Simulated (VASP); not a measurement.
# Energy of Pm along an even scaling of the cell

System: Pm (1 atom in the cell).
Method: Kohn-Sham DFT of a periodic cell, PBE, VASP PAW PBE potentials, recommended, spin-polarised (VASP 6.6.1).

The 7 runs differ only in the geometry, by an even scaling of the cell at fixed fractional positions. The structure derives from a Materials Project entry.

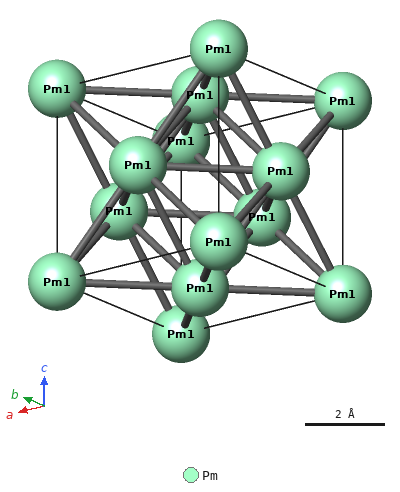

Figure 1. The structure of run 4 (ball-and-stick view of the cell 4 times as large as that of the calculation, set on its symmetry axes, seen at an oblique angle; atoms are numbered from 1 in the order of the input).

## INCAR of run 4
```
SYSTEM = Pm
PREC = Accurate ; ENCUT = 520
EDIFF = 1E-7 ; ISMEAR = -1
SIGMA = 0.05 ; LREAL = .False.
LASPH = .True. ; NELM = 100
ALGO = Normal ; ISIF = 2
LWAVE = .False. ; LCHARG = .False.
ISPIN = 2 ; MAGMOM = 4
LORBIT = 11 ; LMAXMIX = 6
GGA = PE ; NBANDS = 18
```

## KPOINTS of run 4
```
Automatic mesh
0
Gamma
  9 9 9
  0 0 0
```

## POSCAR of run 4
```
Pm
1.0
    0.0000000000      2.5841748100      2.5841748100
    2.5841748100      0.0000000000      2.5841748100
    2.5841748100      2.5841748100      0.0000000000
Pm
1
Direct
    0.0000000000      0.0000000000      0.0000000000
```

Command:
```bash
cat potpaw_PBE.64/Pm/POTCAR > POTCAR
mpirun -np 1 vasp_std > vasp.out
```

Run 3 has the same physical settings and fractional positions; its lattice vectors (Å) are:
```
   0.000000    2.566831    2.566831
   2.566831    0.000000    2.566831
   2.566831    2.566831    0.000000
```

## Results, with one run withheld

| run | volume per atom (Å³) | free energy per atom, from the lowest run given (meV) | pressure (GPa) |
| --- | --- | --- | --- |
| 1 | 32.443 | 31.24 | 2.63 |
| 2 | 33.133 | 20.82 | 2.05 |
| 3 | 33.824 | ? | ? |
| 4 | 34.514 | 6.58 | 1.13 |
| 5 | 35.204 | 2.52 | 0.67 |
| 6 | 35.895 | 0.37 | 0.25 |
| 7 | 36.585 | 0.00 | −0.40 |

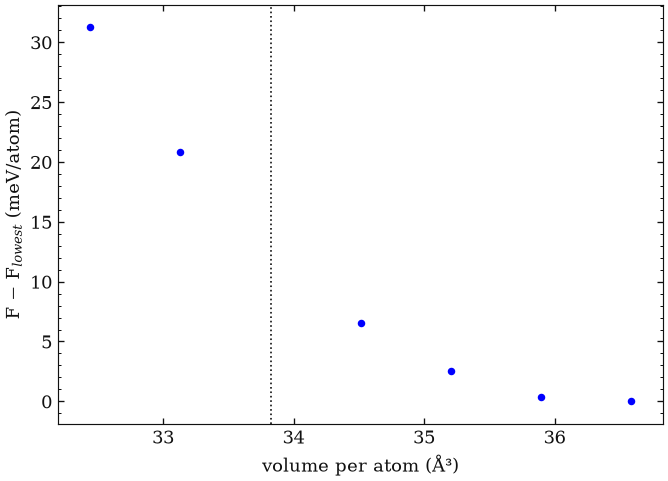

Figure 2. Free energy per atom of the runs given; the dotted line marks run 3.

What should run 3 give?

A cubic polynomial in V^(−2/3) (the Birch–Murnaghan form), fitted to the 6 runs given, misses them by at most 0.01 meV per atom. With x = V^(−2/3) − 0.09422 Å⁻², it reads F = 6.1258 + 3871 x + 5.8339e+05 x² − 6.6616e+06 x³ (meV per atom). At run 3 it gives 12.63 meV per atom, and the run itself gives 12.64. The slope of the fit gives a pressure −dF/dV of 1.65 GPa there, and the run prints 1.61 GPa. The fit has its minimum at 36.385 Å³ per atom, where V d²F/dV² gives 21 GPa: the bulk modulus at this level, since symmetry fixes the shape and the positions.

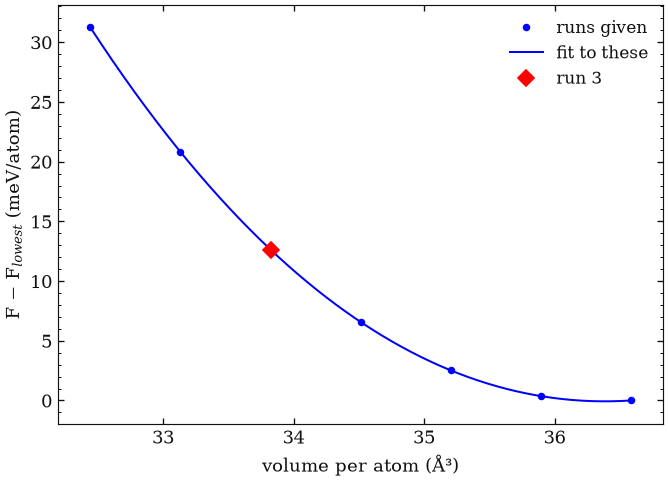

Figure 3. The fit and the withheld run.

## OSZICAR and lines of OUTCAR (run 3)
```
N       E                     dE             d eps       ncg     rms          rms(c)
DAV:   1     0.112849210635E+03    0.11285E+03   -0.62572E+03  2604   0.130E+03
DAV:   2     0.693114045366E+01   -0.10592E+03   -0.92999E+02  2902   0.201E+02
DAV:   3    -0.589806015072E+01   -0.12829E+02   -0.12232E+02  3184   0.802E+01
DAV:   4    -0.663346532897E+01   -0.73541E+00   -0.72640E+00  4020   0.185E+01
DAV:   5    -0.665727296599E+01   -0.23808E-01   -0.23783E-01  3416   0.262E+00    0.304E+01
DAV:   6    -0.179823304176E+02   -0.11325E+02   -0.39653E+01  3200   0.636E+01    0.387E+01
DAV:   7    -0.805776394208E+01    0.99246E+01   -0.19742E+01  3108   0.334E+01    0.857E+00
DAV:   8    -0.812393104373E+01   -0.66167E-01   -0.63526E+00  3584   0.196E+01    0.167E+01
DAV:   9    -0.792455197077E+01    0.19938E+00   -0.19717E-01  3876   0.416E+00    0.108E+01
DAV:  10    -0.777895330615E+01    0.14560E+00   -0.12136E+00  3404   0.105E+01    0.543E+00
DAV:  11    -0.774138095248E+01    0.37572E-01   -0.30201E-01  3276   0.441E+00    0.738E-01
DAV:  12    -0.774385066864E+01   -0.24697E-02   -0.65869E-03  3952   0.750E-01    0.129E+00
DAV:  13    -0.774210436749E+01    0.17463E-02   -0.17407E-02  3472   0.100E+00    0.289E-01
DAV:  14    -0.774187930022E+01    0.22507E-03   -0.59622E-04  3968   0.189E-01    0.708E-02
DAV:  15    -0.774196160437E+01   -0.82304E-04   -0.87975E-05  3894   0.668E-02    0.157E-01
DAV:  16    -0.774190612679E+01    0.55478E-04   -0.40269E-04  3538   0.131E-01    0.207E-02
DAV:  17    -0.774191086982E+01   -0.47430E-05   -0.24230E-05  3702   0.359E-02    0.314E-02
DAV:  18    -0.774190917951E+01    0.16903E-05   -0.25660E-06  3760   0.119E-02    0.220E-03
DAV:  19    -0.774190880169E+01    0.37782E-06   -0.12329E-07  1904   0.425E-03    0.725E-04
DAV:  20    -0.774190893695E+01   -0.13526E-06   -0.16287E-08  1436   0.158E-03    0.121E-03
DAV:  21    -0.774190889532E+01    0.41631E-07   -0.12843E-08  1378   0.998E-04
   1 F= -.77419089E+01 E0= -.77119869E+01  d E =-.598440E-01  mag=     5.4198
[... from OUTCAR:]
  free energy    TOTEN  =        -7.74190890 eV
  energy without entropy =       -7.68206489  energy(sigma->0) =       -7.71198689
 E-fermi :   5.9631     XC(G=0):  -9.8506     alpha+bet :-13.1669
  free  energy   TOTEN  =        -7.7419088953 eV
  energy  without entropy=       -7.6820648858  energy(sigma->0) =       -7.71198689
```

Wall time of the runs: PBE equation of state (6 runs), 70 to 82 s each; PBE single point, 96 s. They ran on one MPI rank of Intel Xeon Platinum 8488C (Sapphire Rapids). This isn't a like-for-like benchmark. The hosts were shared with other jobs.
